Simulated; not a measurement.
# Te on the Cl site in CsAgCl₂: how the atoms around it move

Te on the Cl site in CsAgCl₂, a crystal with space group Cmcm: neutral, in a supercell of 32 atoms whose total spin moment was set to 1 μB. The atoms were relaxed with PBEsol.

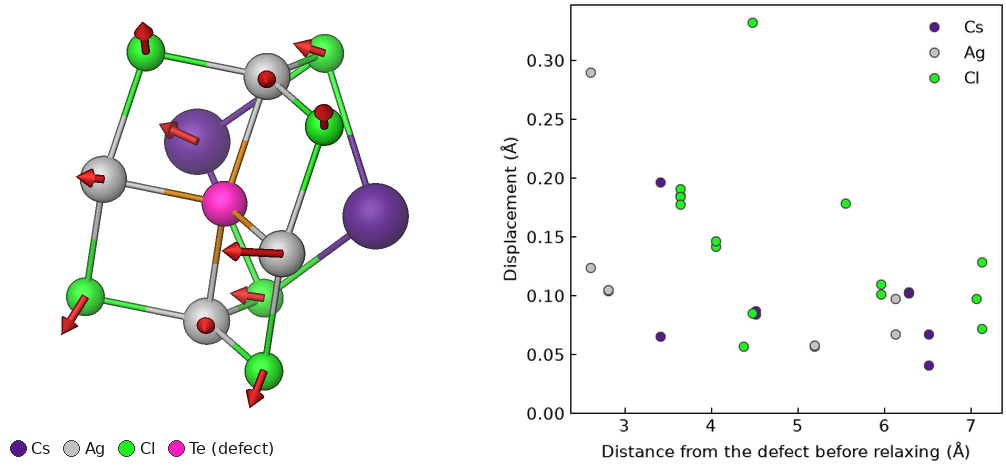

Left: the surroundings of the defect before relaxing, with arrows 5 times as long as the displacements. Right: how far each other atom moves.

The nearest neighbours of the Te atom are four Ag. Their distance from it grows from 2.71 to 2.73 Å on average. Most of their motion is sideways. The largest displacement of another atom is 0.33 Å; beyond 4.4 Å, half the shortest distance between a defect and its periodic image, no atom moves by more than 0.34 Å.

The run (relaxation of atoms, PBEsol, spin-polarised, Cs8Ag8TeCl15, 32 atoms, k-mesh 1×1×1, cutoff 420 eV) took 2.1 min on 2 threads of Arm Neoverse V2, shared host.
